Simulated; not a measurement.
# Phonon branches of Cd

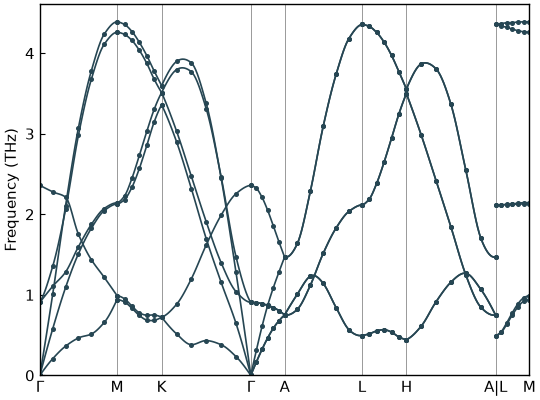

Cadmium (Cd), hexagonal, space group P6₃/mmc (No. 194); a = 2.998 Å and c = 5.934 Å. Frequencies computed with PBE from force constants that density-functional perturbation theory gave on 7 × 7 × 3 wavevectors (a plane-wave cutoff of 420 eV and 21 × 21 × 9 k-points), at the computed lattice constants. Dots mark the points of the path between which the lines are smooth curves.

Six branches are drawn, three for each of the two atoms of the primitive cell. On the lines shown the spectrum ends at 4.39 THz, at M. Along Γ–A, for example, the two lowest branches coincide: they are the transverse acoustic pair, which reaches 0.75 THz at A.

| point | frequencies (THz) |
| --- | --- |
| Γ | 0.00 (3×), 0.91 (2×), 2.36 |
| M | 0.94, 0.99, 2.13, 2.14, 4.26, 4.39 |
| K | 0.72 (2×), 3.36, 3.51 (2×), 3.60 |
| A | 0.75 (4×), 1.47 (2×) |
| L | 0.49 (2×), 2.12 (2×), 4.36 (2×) |
| H | 0.44 (2×), 3.50 (2×), 3.56 (2×) |

The run (DFPT phonons and electron-phonon coupling, PBE, Cd, 2 atoms, k-mesh 21×21×9, cutoff 420 eV, q-mesh 7×7×3, dense mesh 42×42×16) took 4.1 min on 1 × NVIDIA GB200 (shared by up to 2 runs) with 16 threads of Arm Neoverse V2, shared host.
